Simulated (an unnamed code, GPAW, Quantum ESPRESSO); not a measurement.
# Angle-resolved view of monolayer PbBiIO2, part 2 of 8

Aim: the bands that angle-resolved photoemission would see on monolayer PbBiIO2, and the vacuum level. Spin–orbit coupling is left out of the bands unless a step names it.

unnamed code, Quantum ESPRESSO 7.5 and GPAW 26.7.0; DFT, LDA, plane-wave PAW, default files, scalar-relativistic (the session's first sound run).

So far, gap on the k-mesh (eV): step 2 (the crystal that the slab is cut from) 1.67.

## 3. Relaxation

System of this step: BiPbIO2. The cell holds 5 atoms: 1 I, 1 Bi, 2 O and 1 Pb. Its edges and angles: a = 4.073 Å, b = 4.073 Å, c = 19.634 Å, α = 90.0°, β = 90.0°, γ = 90.0°. It derives from BiPbIO2. How the cell was made: sheets cut from a layered crystal; 1 sheet. Regions: L1, 1 atom (1 I); L2, 1 atom (1 Bi); L3, 2 atoms (2 O); rest, 1 atom (1 Pb). Vacuum lies along c.

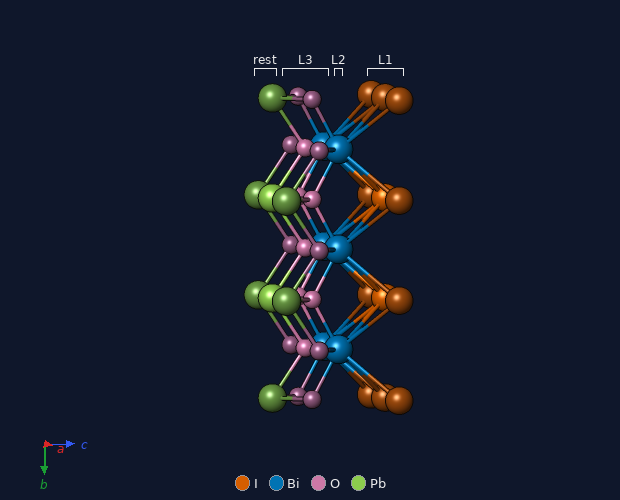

The cell of this step (iodine orange, bismuth blue, oxygen pink, lead green). 1×2×1 cells are drawn. Some periodic images of atoms are drawn too.

The cut or typed positions aren't at rest, and spectra shift with geometry, so the relaxation comes first. A dipole correction cancels the field between unlike faces. A dispersion term is on. Its parameters are those fitted for PBE, a rough choice beside LDA, which binds strongly by itself.

Input file input.yaml:

```yaml
crystal:
  lattice:
    - [4.073462, 0.0, 0.0]
    - [0.0, 4.073462, 0.0]
    - [0.0, 0.0, 19.6339473151]
  atoms:
    - { symbol: I, position: [0.5, 0.5, 0.61800855] }
    - { symbol: Bi, position: [0.0, 0.0, 0.505490324] }
    - { symbol: O, position: [0.5, 0.0, 0.450483849] }
    - { symbol: O, position: [0.0, 0.5, 0.450483849] }
    - { symbol: Pb, position: [0.5, 0.5, 0.38199145] }
kpoints:
  mp_grid: { grid: [6, 6, 1] }
scf:
  occupations: { method: fermi_dirac, width: 0.02 }
  n_extra_bands: 8
hamiltonian:
  xc: lda
  pseudopotentials: { kind: paw }
  dispersion: d3bj
output:
  forces: true
  write_potential: true
  volumetric_format: []
efield:
  axis: 3
  dipole_correction: true
relax:
  f_tol: 0.03
  max_steps: 45
```

The run is started by

```bash
$ dft run input.yaml --threads 4 --pin off --max-ram 12288MiB --backend cpu --events-out ev --progress --plain --runs-dir out
```

Numbers of over 12 decimals in the logs are rounded to 6 here.

Output:

```text
Warning: the engine holds no damping parameters fitted to this dispersion correction and functional, so the run takes those fitted to pbe (hamiltonian.dispersion, under Limitations)
[...]
Crystal: 5 atoms, lattice volume = 325.788 Å³
Basis set: ecut = 420 eV, 6393 PW (Γ)
Bands: 37, of which v1, the nominal top of the filled ones, is band 29 counted from 1 (28 counted from 0)
Symmetry: 8 space group operations
[...]
k-points: 10 of 36
[...]
SCF iter   1: F=—  HF=-32154.841444 eV  |F-HF|=—  |Δ(HF+E_count)|=         —  Δρ=8.45e-3  dr2=2.91e-1  ethr=1.77e-3  p=-0.362 e·Å  D=-2.01e-1 V/Å  ΔV_dip=3.95 eV  dr2_dipole=1.20e-2  V_vac-E_F(+/−)=6.42/2.47 eV  ⟨swp⟩=8.5  Hψ=1883  notcnv=0
efield: sawtooth ramp at fractional position 0.9500 (placed from the atoms, in the widest stretch of the axis that holds none; the zero of the levels goes with the place), width 0.1000; the density the first Hamiltonian is built on has a dipole p = -0.362 e·Å; the dipole correction subtracts the counter field D = -2.01e-1 V/Å, which shifts the + side's vacuum level by +3.95 eV against the − side's; the planar-averaged density in the ramp window peaks in size at 3.7e-5 e/Å³
[...]
SCF iter   2: F=—  HF=-32154.865423 eV  |F-HF|=—  |Δ(HF+E_count)|=   2.40e-2  Δρ=9.15e-3  dr2=9.03e-1  ethr=5.02e-4  p=-0.417 e·Å  D=-2.31e-1 V/Å  ΔV_dip=4.54 eV  dr2_dipole=2.42e-1  V_vac-E_F(+/−)=6.58/2.04 eV  ⟨swp⟩=3.1  Hψ=740  notcnv=0  defer=17  recentre
[...]
SCF iter   7: F=-32154.786564 eV  HF=-32154.786573 eV  |F-HF|=8.76e-6  |Δ(HF+E_count)|=   1.04e-6  Δρ=1.50e-5  dr2=8.03e-6  ethr=3.88e-8  p=-0.380 e·Å  D=-2.11e-1 V/Å  ΔV_dip=4.14 eV  dr2_dipole=6.02e-6  V_vac-E_F(+/−)=6.32/2.18 eV  ⟨swp⟩=11.8  Hψ=3348  notcnv=0
SCF 1 converged in 7 iterations: F = -32154.786564 eV  dr2 = 8.03e-6
[...]
relax step   1: F+E_penalty+E_count = -32154.78656381 eV  Δ(F+E_penalty+E_count) = +0.000e0 eV  max|allowed force component| = 2.542e0 eV/Å  Δτ_max = 0.0000 Å  (7 SCF iters, dr2 threshold 2.25e-5 eV, accepted)
[...]
iter 1 solved again at ethr=1.58e-3 eV; its pass at ethr=3.10e-3 eV (dr2=9.17e-1 eV) is discarded
SCF iter   1: F=—  HF=-32155.499283 eV  |F-HF|=—  |Δ(HF+E_count)|=         —  Δρ=6.79e-3  dr2=9.24e-1  ethr=1.58e-3  p=-0.380 e·Å  D=-2.11e-1 V/Å  ΔV_dip=4.14 eV  dr2_dipole=3.35e-1  V_vac-E_F(+/−)=6.39/2.24 eV  ⟨swp⟩=1.0  Hψ=1684  notcnv=0  defer=3
efield: sawtooth ramp at fractional position 0.9500 (handed on by an earlier solve), width 0.1000; the density the first Hamiltonian is built on has a dipole p = -0.380 e·Å; the dipole correction subtracts the counter field D = -2.11e-1 V/Å, which shifts the + side's vacuum level by +4.14 eV against the − side's; the planar-averaged density in the ramp window peaks in size at 8.4e-6 e/Å³
[...]
SCF iter   2: F=—  HF=-32155.478937 eV  |F-HF|=—  |Δ(HF+E_count)|=   2.03e-2  Δρ=8.50e-3  dr2=9.82e-1  ethr=1.58e-3  p=-0.084 e·Å  D=-4.64e-2 V/Å  ΔV_dip=0.91 eV  dr2_dipole=3.12e-1  V_vac-E_F(+/−)=5.27/4.36 eV  ⟨swp⟩=5.4  Hψ=822  notcnv=0  defer=12
[...]
SCF iter   6: F=-32155.302875 eV  HF=-32155.302926 eV  |F-HF|=5.15e-5  |Δ(HF+E_count)|=   4.48e-5  Δρ=9.02e-5  dr2=5.35e-5  ethr=1.72e-7  p=-0.227 e·Å  D=-1.26e-1 V/Å  ΔV_dip=2.48 eV  dr2_dipole=1.49e-5  V_vac-E_F(+/−)=5.80/3.32 eV  ⟨swp⟩=12.2  Hψ=3810  notcnv=0
SCF 2 converged in 6 iterations: F = -32155.302875 eV  dr2 = 5.35e-5
relax step   2: F+E_penalty+E_count = -32155.30287453 eV  Δ(F+E_penalty+E_count) = -5.163e-1 eV  max|allowed force component| = 9.153e-1 eV/Å  Δτ_max = 0.1993 Å  (6 SCF iters, dr2 threshold 1.00e-4 eV, accepted)
[...]
SCF iter   6: F=-32155.462433 eV  HF=-32155.462459 eV  |F-HF|=2.63e-5  |Δ(HF+E_count)|=   8.78e-7  Δρ=8.38e-5  dr2=2.70e-5  ethr=9.03e-8  p=-0.210 e·Å  D=-1.17e-1 V/Å  ΔV_dip=2.29 eV  dr2_dipole=5.08e-6  V_vac-E_F(+/−)=5.84/3.55 eV  ⟨swp⟩=13.4  Hψ=3816  notcnv=0
SCF 3 converged in 6 iterations: F = -32155.462433 eV  dr2 = 2.70e-5
relax step   3: F+E_penalty+E_count = -32155.46243252 eV  Δ(F+E_penalty+E_count) = -1.596e-1 eV  max|allowed force component| = 2.720e-1 eV/Å  Δτ_max = 0.1951 Å  (6 SCF iters, dr2 threshold 5.24e-5 eV, accepted)
[...]
relax step   4: F+E_penalty+E_count = -32155.47579202 eV  Δ(F+E_penalty+E_count) = -1.336e-2 eV  max|allowed force component| = 5.773e-2 eV/Å  Δτ_max = 0.0899 Å  (6 SCF iters, dr2 threshold 6.53e-6 eV, accepted)
SCF iter   1: F=—  HF=-32155.476449 eV  |F-HF|=—  |Δ(HF+E_count)|=         —  Δρ=2.87e-4  dr2=4.03e-4  ethr=7.18e-6  p=-0.204 e·Å  D=-1.13e-1 V/Å  ΔV_dip=2.22 eV  dr2_dipole=7.98e-6  V_vac-E_F(+/−)=5.87/3.64 eV  ⟨swp⟩=3.1  Hψ=849  notcnv=0  defer=20
[...]
SCF iter   7: F=-32155.476458 eV  HF=-32155.476458 eV  |F-HF|=6.08e-9  |Δ(HF+E_count)|=   2.14e-8  Δρ=2.17e-6  dr2=1.38e-8  ethr=1.72e-10  p=-0.204 e·Å  D=-1.13e-1 V/Å  ΔV_dip=2.22 eV  dr2_dipole=3.46e-10  V_vac-E_F(+/−)=5.87/3.65 eV  ⟨swp⟩=10.1  Hψ=2607  notcnv=0
SCF 5 converged in 7 iterations: F = -32155.476458 eV  dr2 = 1.38e-8
relax step   5: F+E_penalty+E_count = -32155.47645762 eV  Δ(F+E_penalty+E_count) = -6.656e-4 eV  max|allowed force component| = 1.293e-2 eV/Å  Δτ_max = 0.0140 Å  (7 SCF iters, accepted)
NSCF: frozen V_eff on 10 k-points
the band table was solved once a step of the walk had ended and its energy, with any forces and stress, was formed, with the checks that follow a solve (2109 applications of the Hamiltonian). They found nothing against the state; the energy, forces and stress were not computed again (output.eigenvalues in the input reference)
WARN: The output density's exchange-correlation potential varies sharply where the density is thin. Do not read a vacuum level from v_tot or v_xc, or from such a field of the output density. On a cell that repeats whose density bears no net charge and no dipole along the vacuum's axis use v_es (v_loc + v_h of the components); under efield.dipole_correction with no amplitude use v_es + v_field, which holds any externa [...]
SCF converged after 7 iterations
Free energy (F): -32155.476458 eV
[...]
Internal energy: -32155.476458 eV  (E = F + TS)
E sigma→0 (E₀):  -32155.476458 eV
Fermi energy:    -0.039716 eV
Dipole field:    D = -0.113184 V/Å  (p = -0.203779 e·Å, saw-weighted, corrected)
Work function:   Φ+ = 5.8693 eV   Φ− = 3.6470 eV
Levels:          The Fermi level and band energies are counted from a zero that moves with the ramp; work functions are not
[...]
--- Forces (eV/Å), atoms counted from 1 ---
  atom   1  I      0.00000000     0.00000000     0.00103190
  atom   2  Bi     0.00000000     0.00000000    -0.01321124
  atom   3  O      0.00000000     0.00000000     0.00359335
  atom   4  O     -0.00000000     0.00000000     0.00359335
  atom   5  Pb    -0.00000000     0.00000000     0.00359469
  max |Σ_I F_I| component: 1.40e-3 eV/Å
--- Band table (eV; the first three rows and the last of 10) ---
  k-point 0: bands = [... 25 lower, -2.1027, -1.4485, -1.3778, -1.3778, 0.7740, 1.2311, 3.7753, 3.8399, ... 4 higher]
  k-point 1: bands = [... 25 lower, -2.1247, -1.5861, -1.3897, -1.2670, 1.6171, 1.7374, 3.2650, 3.7712, ... 4 higher]
  k-point 2: bands = [... 25 lower, -2.1176, -1.4524, -1.3232, -1.0143, 2.3045, 2.8258, 3.2305, 3.3173, ... 4 higher]
  k-point 9: bands = [... 25 lower, -2.7067, -2.2933, -2.0367, -1.2605, 2.1070, 2.1070, 3.2922, 4.2830, ... 4 higher]
--- Relaxed structure (5 steps of the walk, 5 accepted, 0 SCFs on fresh bases) ---
  F+E_penalty+E_count = -32155.47645762 eV   max|allowed force component| = 1.293e-2 eV/Å
  atoms:
    - { symbol: I, position: [0.5, 0.5, 0.597627] }
    - { symbol: Bi, position: [0, 0.0, 0.511233] }
    - { symbol: O, position: [0.5, 0.0, 0.451343] }
    - { symbol: O, position: [0, 0.5, 0.451343] }
    - { symbol: Pb, position: [0.5, 0.5, 0.394911] }
```

Elapsed: 9.8 s, on 4 threads of Intel Xeon Platinum 8375C at 2.90GHz (Ice Lake), shared host; peak memory 0.72 GiB.

The steps of the relaxation:

| step | energy less that of the first step (eV) | largest force component (eV/Å) |
| --- | --- | --- |
| 1 | 0.0000 | 2.5417 |
| 2 | -0.5163 | 0.9153 |
| 3 | -0.6759 | 0.2720 |
| 4 | -0.6892 | 0.0577 |
| 5 | -0.6899 | 0.0129 |

The run keeps the 8 symmetry operations that it works with, so distortions that break them were not tested.

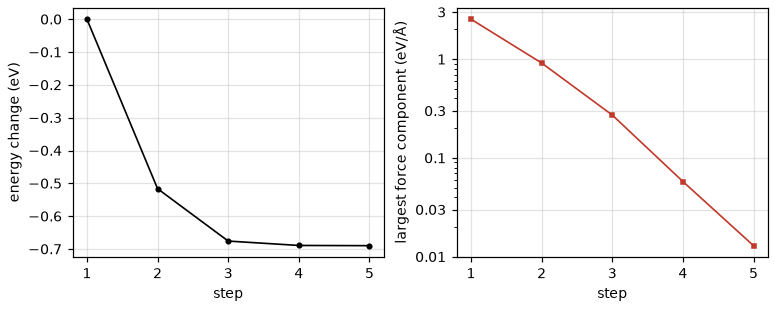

Energy and largest force along the relaxation.

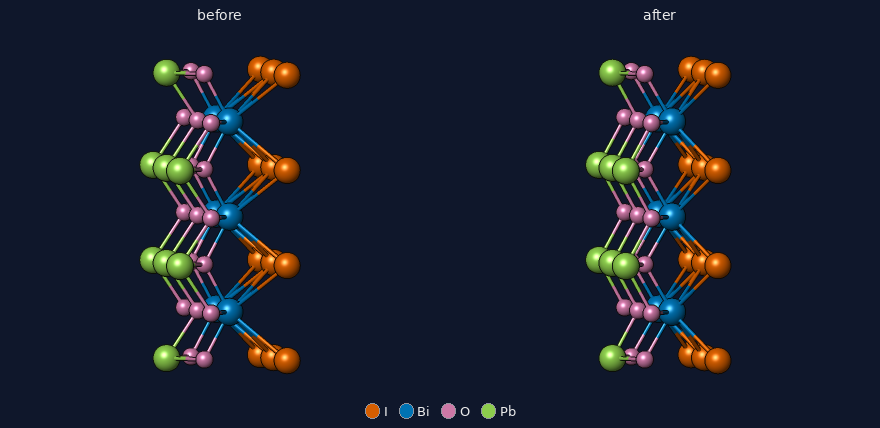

Before and after, at one scale.

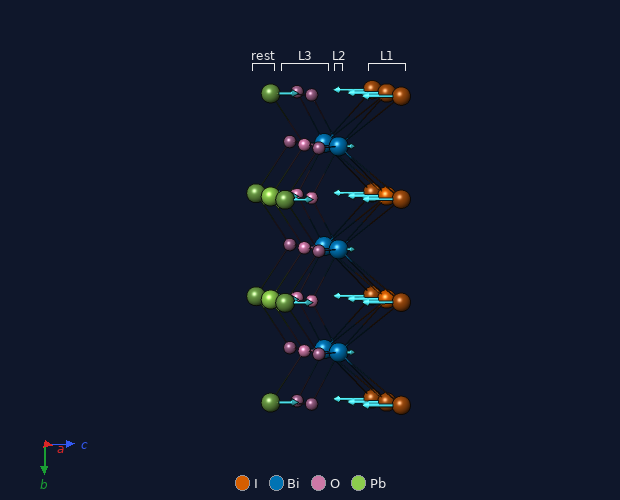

Displacements in the relaxation, exaggerated; the longest in the cell stands for 0.40 Å. 1×2×1 cells are drawn. Some periodic images of atoms are drawn too.

The atoms that moved most (Å):

```
atom     dx     dy      dz  length
  I1  0.000  0.000  -0.400   0.400
 Pb5  0.000  0.000   0.254   0.254
 Bi2  0.000  0.000   0.113   0.113
  O3  0.000  0.000   0.017   0.017
  O4  0.000  0.000   0.017   0.017
```

Final coordinates:

```xyz
5
Lattice="4.0735 0.0000 0.0000 0.0000 4.0735 0.0000 0.0000 0.0000 19.6339" Properties=species:S:1:pos:R:3
I     2.0367    2.0367   11.7338
Bi    0.0000    0.0000   10.0375
O     2.0367    0.0000    8.8617
O     0.0000    2.0367    8.8617
Pb    2.0367    2.0367    7.7537
```

This step gave:

```
free energy                                                         : -32155.4765 eV
Fermi energy                                                        : -0.03972 eV
gap on the k-mesh                                                   : 1.641 eV
ionisation potential, upper face                                    : 6.697 eV
upper vacuum level less the lowest empty level (Kohn–Sham affinity) : 5.055 eV
ionisation potential, lower face                                    : 4.475 eV
```

The relaxation ends 138 meV an atom lower, with a largest force component of 0.013 eV/Å.

## 4. Bands by layer

The main run: bands along the zone's path, the projected DOS and the planar potential.

Input file input.yaml:

```yaml
crystal:
  lattice:
    - [4.073462, 0.0, 0.0]
    - [0.0, 4.073462, 0.0]
    - [0.0, 0.0, 19.6339473151]
  atoms:
    - { symbol: I, position: [0.5, 0.5, 0.5976269228] }
    - { symbol: Bi, position: [0.0, 0.0, 0.5112333123] }
    - { symbol: O, position: [0.5, 0.0, 0.4513434791] }
    - { symbol: O, position: [0.0, 0.5, 0.4513434791] }
    - { symbol: Pb, position: [0.5, 0.5, 0.3949108287] }
kpoints:
  mp_grid: { grid: [6, 6, 1] }
scf:
  occupations: { method: fermi_dirac, width: 0.02 }
  n_extra_bands: 8
hamiltonian:
  xc: lda
  pseudopotentials: { kind: paw }
output:
  forces: true
  write_potential: true
  volumetric_format: []
  efg: { contact_densities: true }
  dos:
    projected: true
    de: 0.05
    e_range: [-30, 12]
    method: { smearing: { sigma: 0.12, scheme: gaussian } }
  eigenstates:
    kpoints:
      - [0.5, 0.5, 0.0]
      - [0.475, 0.475, 0.0]
      - [0.45, 0.45, 0.0]
      - [0.425, 0.425, 0.0]
      - [0.4, 0.4, 0.0]
      - [0.375, 0.375, 0.0]
      # [... 40 more points ...]
      - [0.5, 0.42857143, 0.0]
      - [0.5, 0.46428571, 0.0]
    e_range: [-8.0, 6.0]
    unfold:
      supercell_matrix: [[1, 0, 0], [0, 1, 0], [0, 0, 1]]
      layers:
        axis: 3
        edges: [0.191182, 0.434457, 0.459415, 0.533123, 0.560773, 0.801355]
efield:
  axis: 3
  dipole_correction: true
```

Output:

```text
[...]
Crystal: 5 atoms, lattice volume = 325.788 Å³
Basis set: ecut = 420 eV, 6393 PW (Γ)
Bands: 37, of which v1, the nominal top of the filled ones, is band 29 counted from 1 (28 counted from 0)
Symmetry: 8 space group operations
[...]
k-points: 10 of 36
[...]
SCF iter   1: F=—  HF=-32154.479628 eV  |F-HF|=—  |Δ(HF+E_count)|=         —  Δρ=7.22e-3  dr2=2.41e-1  ethr=1.77e-3  p=-0.271 e·Å  D=-1.51e-1 V/Å  ΔV_dip=2.96 eV  dr2_dipole=4.38e-2  V_vac-E_F(+/−)=6.24/3.28 eV  ⟨swp⟩=9.8  Hψ=1974  notcnv=0  defer=1
[...]
SCF iter   8: F=-32154.427125 eV  HF=-32154.427125 eV  |F-HF|=3.45e-9  |Δ(HF+E_count)|=   7.40e-8  Δρ=3.89e-6  dr2=5.17e-8  ethr=1.72e-10  p=-0.204 e·Å  D=-1.13e-1 V/Å  ΔV_dip=2.22 eV  dr2_dipole=1.65e-9  V_vac-E_F(+/−)=5.87/3.65 eV  ⟨swp⟩=19.9  Hψ=3635  notcnv=0
SCF 1 converged in 8 iterations: F = -32154.427125 eV  dr2 = 5.17e-8
[...]
efield: sawtooth ramp at fractional position 0.9463 (kept from the solve that this one continues, or follows in the run), width 0.1000; the density the first Hamiltonian is built on has a dipole p = -0.204 e·Å; the dipole correction subtracts the counter field D = -1.13e-1 V/Å, which shifts the + side's vacuum level by +2.22 eV against the − side's; the planar-averaged density in the ramp window peaks in size at 3.8e-6 e/Å³
[...]
SCF converged after 8 iterations
Free energy (F): -32154.427125 eV
[...]
Internal energy: -32154.427125 eV  (E = F + TS)
E sigma→0 (E₀):  -32154.427125 eV
Fermi energy:    -0.031339 eV
Dipole field:    D = -0.113209 V/Å  (p = -0.203823 e·Å, saw-weighted, corrected)
Work function:   Φ+ = 5.8695 eV   Φ− = 3.6468 eV
[...]
--- Forces (eV/Å), atoms counted from 1 ---
  atom   1  I     -0.00000000     0.00000000     0.10165089
  atom   2  Bi     0.00000000     0.00000000     0.00238459
  atom   3  O      0.00000000     0.00000000    -0.01465064
  atom   4  O      0.00000000     0.00000000    -0.01465064
  atom   5  Pb    -0.00000000     0.00000000    -0.07614125
  max |Σ_I F_I| component: 1.41e-3 eV/Å
[...]
atom   1  I  V_zz =   -11.974341   η = 0.0000   by run symmetry: allowed
            electrostatic potential = -8881.069445 V   contact ρ = 1597659.486506 e/Å³
  atom   2  Bi V_zz =    -5.495827   η = 0.0000   by run symmetry: allowed
            electrostatic potential = -17818.270317 V   contact ρ = 17837927.139416 e/Å³
  atom   3  O  V_zz =    +2.526559   η = 0.8787   by run symmetry: allowed
            electrostatic potential = -614.873520 V   contact ρ = 2127.467714 e/Å³
  atom   4  O  V_zz =    +2.526559   η = 0.8787   by run symmetry: allowed
            electrostatic potential = -614.873520 V   contact ρ = 2127.467714 e/Å³
  atom   5  Pb V_zz =   -13.472561   η = 0.0000   by run symmetry: allowed
            electrostatic potential = -17468.163874 V   contact ρ = 16469074.331638 e/Å³
--- Band table (eV; the first three rows and the last of 10) ---
  k-point 0: bands = [... 25 lower, -2.0943, -1.4401, -1.3694, -1.3694, 0.7824, 1.2395, 3.7788, 3.8483, ... 4 higher]
  k-point 1: bands = [... 25 lower, -2.1164, -1.5778, -1.3813, -1.2586, 1.6255, 1.7458, 3.2734, 3.7796, ... 4 higher]
  k-point 2: bands = [... 25 lower, -2.1092, -1.4440, -1.3148, -1.0059, 2.3129, 2.8342, 3.2389, 3.3258, ... 4 higher]
  k-point 9: bands = [... 25 lower, -2.6983, -2.2849, -2.0283, -1.2521, 2.1154, 2.1154, 3.3006, 4.2915, ... 4 higher]
```

The job ended after 12 s (4 threads; peak memory 0.94 GiB).

Numbers from this step:

* free energy: -32154.4271 eV
* Fermi energy: -0.03134 eV
* share of occupied states in no projected shell: 0.0039 of the occupied states in the window

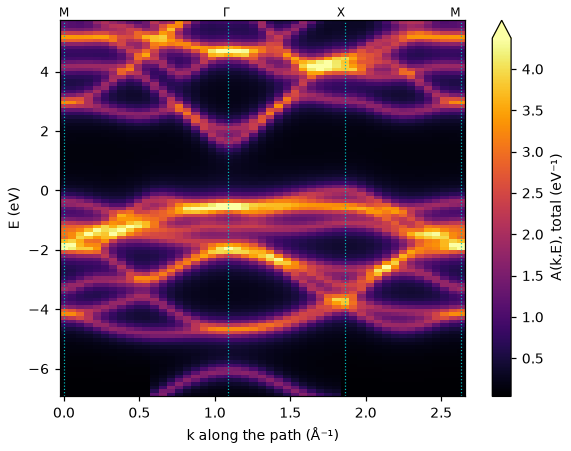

A(k,E), total over k along the path and E. Zero: valence-band maximum.

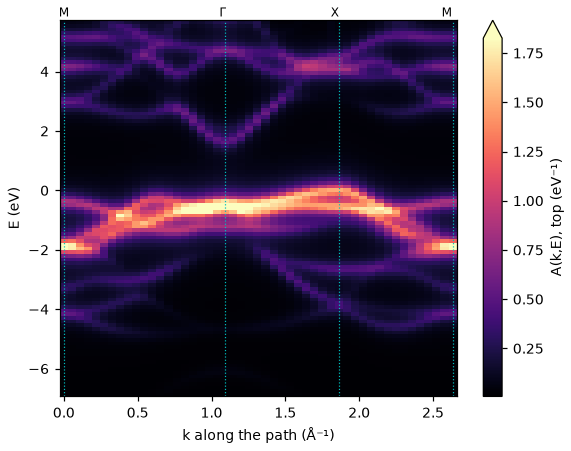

A(k,E), top over k along the path and E. Zero: valence-band maximum.

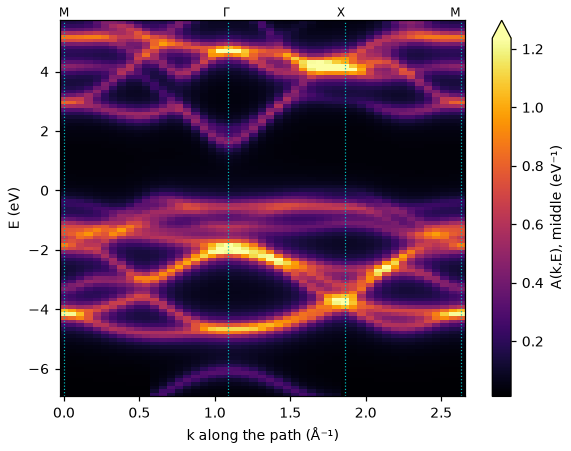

A(k,E), middle over k along the path and E. Zero: valence-band maximum.

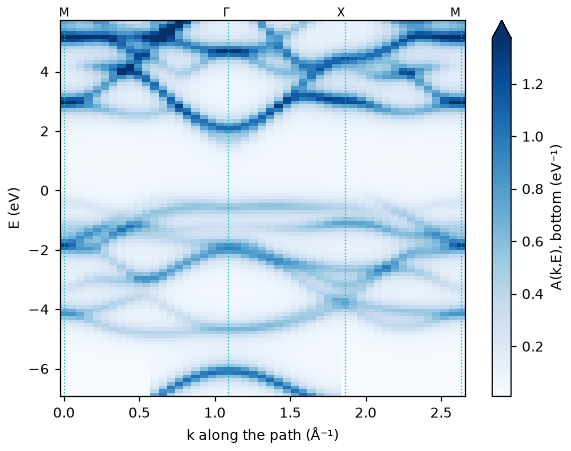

A(k,E), bottom over k along the path and E. Zero: valence-band maximum.

[end of part 2 of 8]

[Logs are printed without paths, hosts, clocks, repeated set-up lines and the standing remarks that a program may print on its own settings, such as how far it seeks lower states.]

[Hosts, paths, dates, database ids (printed as entryN), source tags and the programs' standing remarks are cut or masked in the printed files.]

[Maps of the electrostatic potential energy from the unnamed code leave out the sawtooth potential of an applied field or a dipole correction, so their vacuum need not be flat; work functions include it.]
